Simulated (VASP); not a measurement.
# Band structure of YB₆, by element

YB₆, cubic, space group Pm3̄m (No. 221), a = 4.034 Å. An LDA calculation by VASP (7 × 7 × 7 k-points). The size of the dots shows how much of each state lies on each element, as shares of the weight projected on atoms.

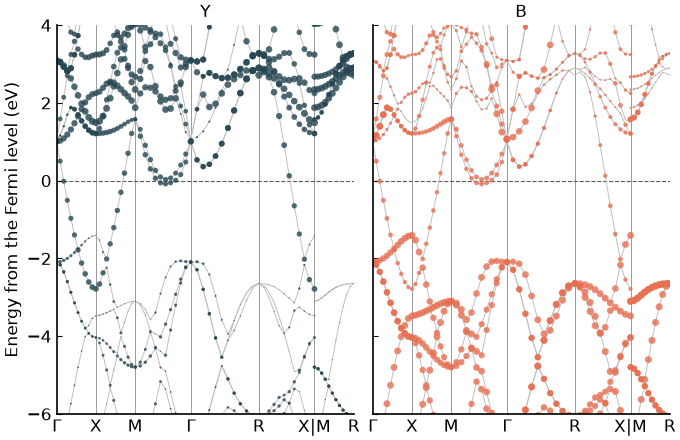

Within 0.3 eV of the Fermi level the states on these lines have 55 % of their weight on Y and 45 % on B.

Measured cost: 11 s on 8 MPI ranks of Intel Xeon 6975P-C (Granite Rapids), shared host (VASP, SCF and bands, LDA, YB6, 7 atoms, k-mesh 7×7×7, cutoff 420 eV).
